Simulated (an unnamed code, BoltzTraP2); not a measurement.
# Carriers in KLuS2

How do electrons and holes move in KLuS2? Find the band edges, their curvature and the transport coefficients against doping.

Calculated with the unnamed code; DFT PBEsol, scalar-relativistic, plane waves, PAW.

### Step 1. Set-up

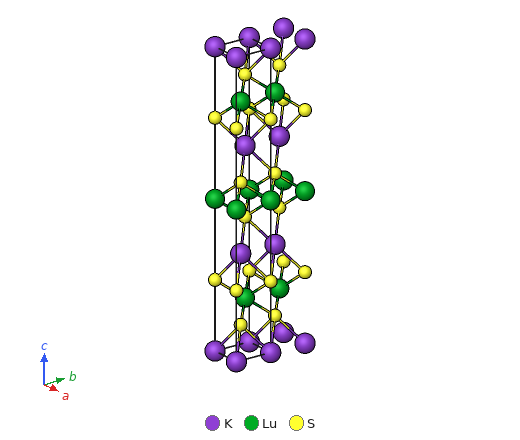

The starting structure, seen slightly off an axis (potassium purple, lutetium green, sulfur yellow). 1×2×1 cells are drawn. This picture shows the conventional cell, with its axes. Bonds to atoms that aren't drawn are left out. Some periodic images of atoms are drawn too.

### Step 2. A first look on a coarse mesh

A cheap first run: it tells metal from semiconductor and sets the mesh and the occupations of what follows.

Contents of input.yaml:

```yaml
crystal:
  lattice:
    - [1.9745, 1.139978, 7.290333]
    - [-1.9745, 1.139978, 7.290333]
    - [0.0, -2.279956, 7.290333]
  atoms:
    - { symbol: K, position: [1.0, 0.0, 0.0] }
    - { symbol: Lu, position: [0.5, 0.5, 0.5] }
    - { symbol: S, position: [0.23369, 0.23369, 0.23369] }
    - { symbol: S, position: [0.76631, 0.76631, 0.76631] }
kpoints:
  mp_grid: { grid: [6, 6, 6] }
hamiltonian:
  xc: pbesol
scf:
  occupations: { method: gaussian, width: 0.05 }
output:
  forces: true
  stress: true
  eigenvalues: true
```

Command:

```
dft run input.yaml --threads 2 --pin off --max-ram 5120MiB --backend cpu --events-out ev --progress --plain --runs-dir out
```

Numbers of over 12 decimals in the logs are rounded to 6 here.

What it wrote:

```text
basis.fft_grid_basis auto: the FFT boxes are laid along the combinations [[1, 0, -1], [0, 1, -1], [0, 0, 1]] of the cell's own vectors, 3.949, 3.949 and 7.639 Å long. The dense box has 27×27×54 points. Along the cell's own vectors, as sized, it would have 54×54×54, 4.00 times as many. Of the 12 symmetry operations that the crystal satisfies within crystal.symmetry.tolerance (time reversal apart; of a slab, those that [...]
Engine: dft, x86_64-unknown-linux-gnu
Pseudopotentials: kind: paw
Pseudopotential: K, paw, valence charge 9, recommended cutoff 420 eV (normal), K.paw
Pseudopotential: Lu, paw, valence charge 25, recommended cutoff 420 eV (normal), Lu.paw
Pseudopotential: S, paw, valence charge 6, recommended cutoff 420 eV (normal), S.paw
Functional definition: PBEsol
  exchange = pbesol_x
  correlation = pbesol_c
Crystal: 4 atoms, lattice volume = 98.458 Å³
Basis set: ecut = 420 eV, 1975 PW (Γ), FFT grids on a1−a3, a2−a3, a3, exchange–correlation on 54×54×108 points (8 copies of the dense FFT grid, shifted against one another)
Bands: 28, of which v1, the nominal top of the filled ones, is band 23 counted from 1 (22 counted from 0)
Symmetry: 12 space group operations
Space group: R-3m (ITA 166), of the structure as read, at distance tolerance 4.6e-5 Å
k-points: 32 of 216
Non-local potential: K, projectors of the file, l = 0: 3, l = 1: 2, l = 2: 2
Non-local potential: Lu, projectors of the file, l = 0: 3, l = 1: 2, l = 2: 2, l = 3: 3
Non-local potential: S, projectors of the file, l = 0: 2, l = 1: 2, l = 2: 2
PAW form: soft (Blöchl's): semilocal exchange-correlation on the pseudo side does not see the compensation charge
PAW frozen core: K, regenerated for the run's functional, and the local potential with it (the file was generated under x = pbe(κ = 0.804, μ = 0.219515), c = pbe(β = 0.066725))
PAW frozen core: Lu, regenerated for the run's functional, and the local potential with it (the file was generated under x = pbe(κ = 0.804, μ = 0.219515), c = pbe(β = 0.066725))
PAW frozen core: S, regenerated for the run's functional, and the local potential with it (the file was generated under x = pbe(κ = 0.804, μ = 0.219515), c = pbe(β = 0.066725))
PAW one-centre angular grid: K, 110 points (default); XC on 64 Gauss nodes
PAW one-centre angular grid: Lu, 590 points (default); XC on 64 Gauss nodes
PAW one-centre angular grid: S, 110 points (default); XC on 64 Gauss nodes
Initial density: superposition of atomic densities (neutral atoms: chi_scale 0, normalization atom), corrected by the library's trained network
Initial wavefunctions: pseudopotential atomic-orbital guess
Functional: x = pbesol(κ = 0.804, μ = 0.123457), c = pbesol(β = 0.046)
SCF iter   1: F=—  HF=-17904.842041 eV  |F-HF|=—  |Δ(HF+E_count)|=         —  Δρ=4.59e-3  dr2=3.71e-2  ethr=1.77e-3  ⟨swp⟩=7.3  Hψ=4688  notcnv=0
preconditioner: auto → Resta (q_TF=auto, 2.403 Å⁻¹)  ε∞=6.0  [insulator: Δε(μ)=2.069 eV  Ē_g=10.054 eV  σ=0.050 eV  W_gap=1.00  n_scr=28 (ndim 8)  ℏωp=22.5 eV  f_vac=0.061  D(μ)=0.00/eV (n_scr^D=0)  ε∞_Penn≈6.0]
SCF iter   2: F=—  HF=-17904.831507 eV  |F-HF|=—  |Δ(HF+E_count)|=   1.05e-2  Δρ=1.93e-3  dr2=5.89e-3  ethr=8.07e-5  ⟨swp⟩=2.9  Hψ=2081  notcnv=0  defer=25
SCF iter   3: F=—  HF=-17904.830395 eV  |F-HF|=—  |Δ(HF+E_count)|=   1.11e-3  Δρ=5.84e-4  dr2=3.11e-4  ethr=1.28e-5  ⟨swp⟩=2.0  Hψ=1362  notcnv=0
automatic band count: iteration 3 solves 27 bands in place of 28: the levels show a gap, and the empty bands left out lie too high to hold charge; the band table lists the bands solved (type scf.n_extra_bands for more)
SCF iter   4: F=—  HF=-17904.830476 eV  |F-HF|=—  |Δ(HF+E_count)|=   8.13e-5  Δρ=3.49e-4  dr2=1.10e-4  ethr=6.76e-7  ⟨swp⟩=3.0  Hψ=1805  notcnv=0
SCF iter   5: F=—  HF=-17904.830422 eV  |F-HF|=—  |Δ(HF+E_count)|=   5.47e-5  Δρ=1.07e-4  dr2=1.69e-5  ethr=2.40e-7  ⟨swp⟩=3.0  Hψ=1927  notcnv=0
SCF iter   6: F=—  HF=-17904.830452 eV  |F-HF|=—  |Δ(HF+E_count)|=   3.01e-5  Δρ=4.40e-5  dr2=2.32e-6  ethr=3.68e-8  ⟨swp⟩=2.2  Hψ=1560  notcnv=0
SCF iter   7: F=—  HF=-17904.830455 eV  |F-HF|=—  |Δ(HF+E_count)|=   2.87e-6  Δρ=1.29e-5  dr2=2.76e-7  ethr=5.05e-9  ⟨swp⟩=2.0  Hψ=1475  notcnv=0
SCF iter   8: F=-17904.830455 eV  HF=-17904.830455 eV  |F-HF|=4.11e-10  |Δ(HF+E_count)|=   3.42e-7  Δρ=3.27e-6  dr2=1.83e-8  ethr=2.17e-10  ⟨swp⟩=9.3  Hψ=5707  notcnv=0
SCF 1 converged in 8 iterations: F = -17904.830455 eV  dr2 = 1.83e-8
  greatest PAW one-centre occupation: 0.998 electrons in one spin orbital (limit 2), on the Lu atom at site 1 (counted from 0), in its partial waves of l = 0
SCF converged after 8 iterations
Free energy (F): -17904.830455 eV
Harris-Foulkes:  -17904.830455 eV  (|F-HF|=4.11e-10)
Internal energy: -17904.830455 eV  (E = F + TS)
E sigma→0 (E₀):  -17904.830455 eV
Fermi energy:    8.048610 eV
--- Per-component energies (eV) ---
  E_band       = -193.663816
  E_kinetic    = 887.174248
  E_local      = -9553.493905  (includes V_loc(G=0)·N_el)
  E_nonlocal   = 652.086748
  E_hartree    = 4053.777469
  E_xc         = -544.070617
  E_vxc        = -598.376425  (∫ρ·V_xc dr)
  E_paw        = -9185.004375  (= ΣΔE_a)
  E_vpaw       = 311.390305  (= ΣTr[D̂ρ^β])
  E_aug_tail   = 0.000032  (compensation charges beyond the density's cutoff)
  E_ewald      = -4216.724006
  E_core_change = 1.423951  (= ΣΔE_core)
  E_smearing   = -0.000000  (= −TS)
  E_closure    = -0.000000  (closes the sum)
  Σ components = -17904.830455   (vs F -17904.830455, Δ=0.00e0)
--- Forces (eV/Å), atoms counted from 1 ---
  atom   1  K      0.00000000     0.00000000     0.00000000
  atom   2  Lu     0.00000000     0.00000000     0.00000000
  atom   3  S     -0.00000000     0.00000000    -0.20027899
  atom   4  S      0.00000000    -0.00000000     0.20027899
  max |Σ_I F_I| component: 5.55e-17 eV/Å
--- Stress (GPa, compression-positive) ---
       -1.729764       0.000000       0.000000
        0.000000      -1.729764       0.000000
        0.000000       0.000000      -1.584614
  P = ⅓ Tr σ = -1.6814 GPa (-16.814 kbar)
--- Band table (eV; the first three rows and the last of 32) ---
  k-point 0: bands = [... 19 lower, 5.2411, 6.6285, 6.9649, 6.9649, 10.4261, 10.6005, 10.6005, 10.6111]
  k-point 1: bands = [... 19 lower, 5.3287, 5.8438, 6.6258, 6.6426, 10.2486, 10.9182, 11.1721, 11.5860]
  k-point 2: bands = [... 19 lower, 5.0210, 5.4481, 6.1648, 6.2011, 9.7547, 11.8842, 11.9592, 12.1018]
  k-point 31: bands = [... 19 lower, 5.2899, 5.7537, 6.8514, 6.8514, 10.6084, 10.6715, 10.6715, 11.6367]
```

Wall time 3.7 s (2 threads of Intel Xeon Platinum 8488C (Sapphire Rapids), shared host); peak memory 0.47 GiB; 5.8 s of CPU time.

Numbers from this step:

```
free energy                         : -17904.8305 eV
pressure                            : -1.681 GPa
energy per atom                     : -4476.2076 eV
volume per atom                     : 24.61 Å³
VBM k                               : 0, 0, 0
CBM k                               : 0, -0.5, -0.5
gap on the ground-state mesh        : 2.168 eV
direct gap on the ground-state mesh : 3.014 eV
```

Force by atom:

| atom | x (eV/Å) | y (eV/Å) | z (eV/Å) | size |
| --- | --- | --- | --- | --- |
| K1 | 0.000 | 0.000 | 0.000 | 0.000 |
| Lu2 | 0.000 | 0.000 | 0.000 | 0.000 |
| S3 | 0.000 | 0.000 | -0.200 | 0.200 |
| S4 | 0.000 | 0.000 | 0.200 | 0.200 |

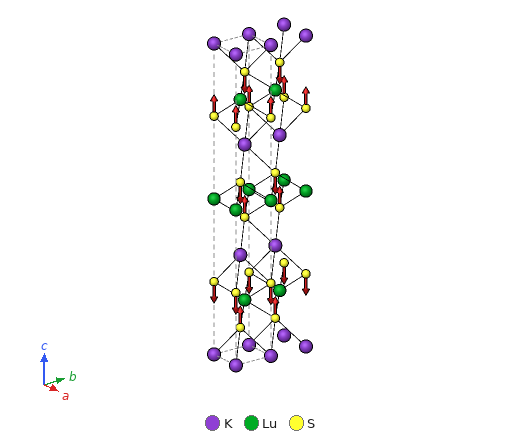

Force as arrows, the longest 0.200 eV/Å. Bonds to atoms that aren't drawn are left out. 1×2×1 conventional cells are drawn. Some periodic images of atoms are drawn too.

The cell starts stretched (-1.7 GPa), and the mesh shows a gap of 2.17 eV.

### Step 3. Run at the given cell

The cell keeps its given size, so that the results do not carry the functional's error in volume. The ions relax in it.

input.yaml, the sections that differ from step 2:

```yaml
kpoints:
  mp_grid: { grid: [9, 9, 9] }
scf:
  occupations: { method: gaussian, width: 0.02 }
output:
  forces: true
  stress: true
  eigenvalues: true
  populations: true
  write_density: true
  write_potential: true
  elf: true
  volumetric_format: npy
relax:
  adjacent_minimum: "off"
  f_tol: 0.001
  max_steps: 60
# crystal, hamiltonian: as in step 2
```

What it wrote:

```text
Warning: output.stress: scf.convergence.dr2_threshold = 1e-9 eV (the default of a walk held to its f_tol) is looser than the 4e-10 eV advised for a printed stress (1e-10 eV for each atom of the cell: 4). What an SCF threshold leaves in a stress goes as its square root, and in the free energy as the threshold itself, and one threshold admits the most on a small cell: [figures from the program's tests cut] Every solve  [...]
[...]
Lu: projections on atomic orbitals take those of the free atom [Kr 4d10] 4f14 5s2 5p6 5d1 6s2, of charge +0.00 (hamiltonian.pseudopotentials.projection_atoms); the dataset's partial waves leave at most 5.1e-5 of an orbital's norm unspanned inside its sphere
[...]
Crystal: 4 atoms, lattice volume = 98.458 Å³
Basis set: ecut = 420 eV, 1975 PW (Γ), FFT grids on a1−a2, a2, −a2+a3, exchange–correlation on 54×108×54 points (8 copies of the dense FFT grid, shifted against one another)
Bands: 28, of which v1, the nominal top of the filled ones, is band 23 counted from 1 (22 counted from 0)
Symmetry: 12 space group operations
[...]
k-points: 85 of 729
[...]
SCF iter   1: F=—  HF=-17904.844569 eV  |F-HF|=—  |Δ(HF+E_count)|=         —  Δρ=4.64e-3  dr2=3.81e-2  ethr=1.77e-3  ⟨swp⟩=7.8  Hψ=13074  notcnv=0
[...]
SCF iter   8: F=-17904.832542 eV  HF=-17904.832542 eV  |F-HF|=2.10e-9  |Δ(HF+E_count)|=   3.46e-7  Δρ=3.13e-6  dr2=1.75e-8  ethr=2.17e-10  ⟨swp⟩=18.0  Hψ=28048  notcnv=0
SCF 1 converged in 8 iterations: F = -17904.832542 eV  dr2 = 1.75e-8
  Residual-converged pass: ⟨swp⟩=1.0  Hψ=2723  notcnv=0  max |occ|·‖R‖ = 7.1e-9 eV (tolerance 1.0e-8 eV)  dr2=1.75e-8  dr2_onsite=2.30e-8  max |Δocc| = 0.0e0
[...]
relax step   1: F+E_penalty+E_count = -17904.83254190 eV  Δ(F+E_penalty+E_count) = +0.000e0 eV  max|allowed force component| = 2.000e-1 eV/Å  Δτ_max = 0.0000 Å  (8 SCF iters, dr2 threshold 1.00e-7 eV, accepted)
[...]
iter 1 solved again at ethr=4.92e-6 eV; its pass at ethr=3.10e-3 eV (dr2=2.26e-3 eV) is discarded
[...]
SCF iter   5: F=-17904.831884 eV  HF=-17904.831885 eV  |F-HF|=5.84e-7  |Δ(HF+E_count)|=   5.58e-7  Δρ=3.05e-5  dr2=1.21e-6  ethr=5.44e-9  ⟨swp⟩=20.9  Hψ=30866  notcnv=0
SCF 2 converged in 5 iterations: F = -17904.831884 eV  dr2 = 1.21e-6
relax step   2: F+E_penalty+E_count = -17904.83188392 eV  Δ(F+E_penalty+E_count) = +6.580e-4 eV  max|allowed force component| = 2.150e-1 eV/Å  Δτ_max = 0.0473 Å  (5 SCF iters, dr2 threshold 2.50e-6 eV, rejected (line search))
SCF iter   1: F=—  HF=-17904.837276 eV  |F-HF|=—  |Δ(HF+E_count)|=         —  Δρ=6.25e-4  dr2=5.99e-4  ethr=1.34e-5  ⟨swp⟩=4.3  Hψ=6888  notcnv=0  defer=85
[...]
SCF iter   6: F=-17904.837125 eV  HF=-17904.837125 eV  |F-HF|=7.66e-9  |Δ(HF+E_count)|=   3.80e-8  Δρ=3.12e-6  dr2=1.26e-8  ethr=2.17e-10  ⟨swp⟩=18.5  Hψ=23743  notcnv=0
SCF 3 converged in 6 iterations: F = -17904.837125 eV  dr2 = 1.26e-8
[...]
relax step   3: F+E_penalty+E_count = -17904.83712470 eV  Δ(F+E_penalty+E_count) = -4.583e-3 eV  max|allowed force component| = 1.071e-4 eV/Å  Δτ_max = 0.0229 Å  (6 SCF iters, dr2 threshold 1.00e-7 eV, accepted)
[...]
SCF iter   4: F=-17904.837125 eV  HF=-17904.837125 eV  |F-HF|=8.73e-11  |Δ(HF+E_count)|=  6.84e-10  Δρ=3.12e-7  dr2=1.59e-10  ethr=2.17e-12  ⟨swp⟩=7.8  Hψ=19825  notcnv=0
SCF 4 converged in 4 iterations: F = -17904.837125 eV  dr2 = 1.59e-10
relax step   4: F+E_penalty+E_count = -17904.83712470 eV  Δ(F+E_penalty+E_count) = -4.118e-9 eV  max|allowed force component| = 1.258e-4 eV/Å  Δτ_max = 0.0000 Å  (4 SCF iters, accepted)
SCF converged after 4 iterations
Free energy (F): -17904.837125 eV
[...]
Internal energy: -17904.837125 eV  (E = F + TS)
E sigma→0 (E₀):  -17904.837125 eV
Fermi energy:    8.089046 eV
[...]
--- Forces (eV/Å), atoms counted from 1 ---
  atom   1  K      0.00000000     0.00000000     0.00000000
  atom   2  Lu     0.00000000     0.00000000     0.00000000
  atom   3  S      0.00000000     0.00000000    -0.00012581
  atom   4  S     -0.00000000    -0.00000000     0.00012581
  max |Σ_I F_I| component: 4.63e-18 eV/Å
--- Stress (GPa, compression-positive) ---
       -1.404178       0.000000       0.000000
        0.000000      -1.404178       0.000000
        0.000000       0.000000      -1.075587
  P = ⅓ Tr σ = -1.2946 GPa (-12.946 kbar)
--- Band table (eV; the first three rows and the last of 85) ---
  k-point 0: bands = [... 19 lower, 5.1919, 6.6474, 6.9777, 6.9777, 10.4142, 10.6115, 10.6115, 10.6535, ... 1 higher]
  k-point 1: bands = [... 19 lower, 5.2380, 6.3710, 6.6903, 6.8041, 10.4410, 10.6884, 10.8979, 11.1647, ... 1 higher]
  k-point 2: bands = [... 19 lower, 5.3418, 5.3723, 6.4536, 6.6020, 10.0950, 11.2198, 11.5165, 11.9059, ... 1 higher]
  k-point 84: bands = [... 19 lower, 5.2736, 6.1641, 6.4012, 6.7292, 10.3385, 10.9363, 11.0460, 11.7861, ... 1 higher]
--- Relaxed structure (4 steps of the walk, 3 accepted, 0 SCFs on fresh bases) ---
  F+E_penalty+E_count = -17904.83712470 eV   max|allowed force component| = 1.258e-4 eV/Å
  atoms:
    - { symbol: K, position: [1.000000, 0.0, 0.0] }
    - { symbol: Lu, position: [0.5, 0.5, 0.5] }
    - { symbol: S, position: [0.232645, 0.232645, 0.232645] }
    - { symbol: S, position: [0.767355, 0.767355, 0.767355] }
--- Löwdin populations: 4 sites ---
  site symbol       q [e]
     0      K      8.2651
     1     Lu     24.4349
     2      S      6.5798
     3      S      6.5798
  spilling = 0.003053 (of n_electrons = 46.000000)
```

Run time: 21 s. Hardware: 2 threads; peak memory 0.56 GiB.

Relaxation path:

| step | energy less that of the first step (eV) | largest force component (eV/Å) |
| --- | --- | --- |
| 1 | 0.0000 | 0.2000 |
| 2 | 0.0007 | 0.2150 |
| 3 | -0.0046 | 0.0001 |
| 4 | -0.0046 | 0.0001 |

Relaxation step 2 was tried and not accepted.

The run keeps the 12 symmetry operations that it works with, so distortions that break them were not tested.

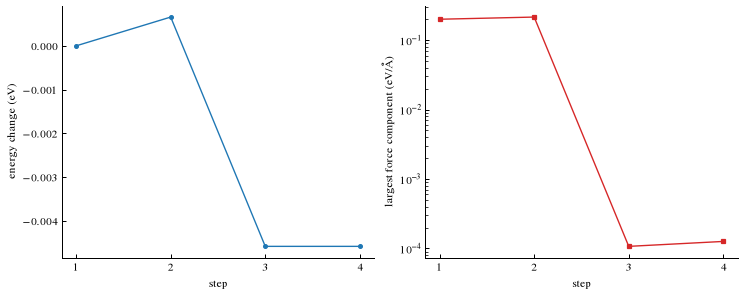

Energy and largest force along the relaxation.

The atoms that moved most (Å):

| atom | dx | dy | dz | length |
| --- | --- | --- | --- | --- |
| S4 | 0.000 | 0.000 | 0.023 | 0.023 |
| S3 | 0.000 | 0.000 | -0.023 | 0.023 |

Numbers from this step:

| Property | Result |
| --- | --- |
| free energy | -17904.8371 eV |
| pressure | -1.295 GPa |
| energy per atom | -4476.2093 eV |
| CBM k | 0.1111, -0.4444, -0.4444 |
| gap on the ground-state mesh | 2.223 eV |
| direct gap on the ground-state mesh | 3.069 eV |

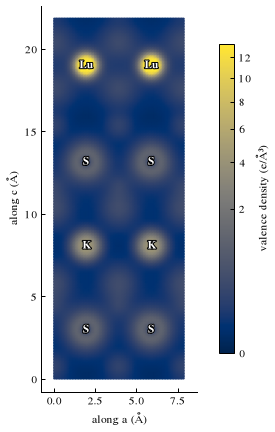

Valence density in the ac plane of the conventional cell at fractional y = 0.000, with atoms of K and Lu and S within 0.2 Å of it. It is the smooth field of the valence electrons, not physical close to the nuclei. The map starts off the cell's origin, so that atoms lie inside it. The colour scale is stretched toward low values.

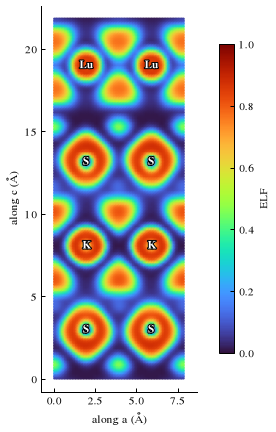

ELF in the ac plane of the conventional cell at fractional y = 0.000, with atoms of K and Lu and S within 0.2 Å of it. It is the smooth field of the valence electrons, not physical close to the nuclei. The map starts off the cell's origin, so that atoms lie inside it.

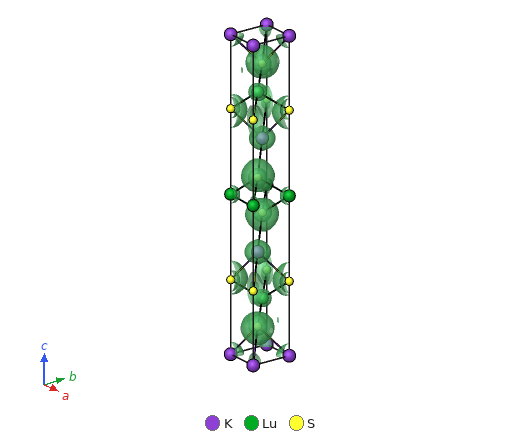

Surface of ELF = 0.8. Bonds to atoms that aren't drawn are left out.

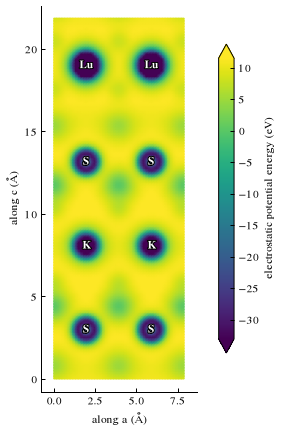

Electrostatic potential energy in the ac plane of the conventional cell at fractional y = 0.000, with atoms of K and Lu and S within 0.2 Å of it. With pseudopotentials it is smooth inside the atoms' cores, unlike the true potential. The map starts off the cell's origin, so that atoms lie inside it.

(Continued in part 2 of 3.)

[Launcher and loader lines and one remark on files are left out of these logs.]

[Logs are printed without paths, hosts, clocks, repeated set-up lines and the standing remarks that a program may print on its own settings, such as how far it seeks lower states.]

[Hosts, paths, dates, database ids (printed as entryN), source tags and the programs' standing remarks are cut or masked in the printed files.]
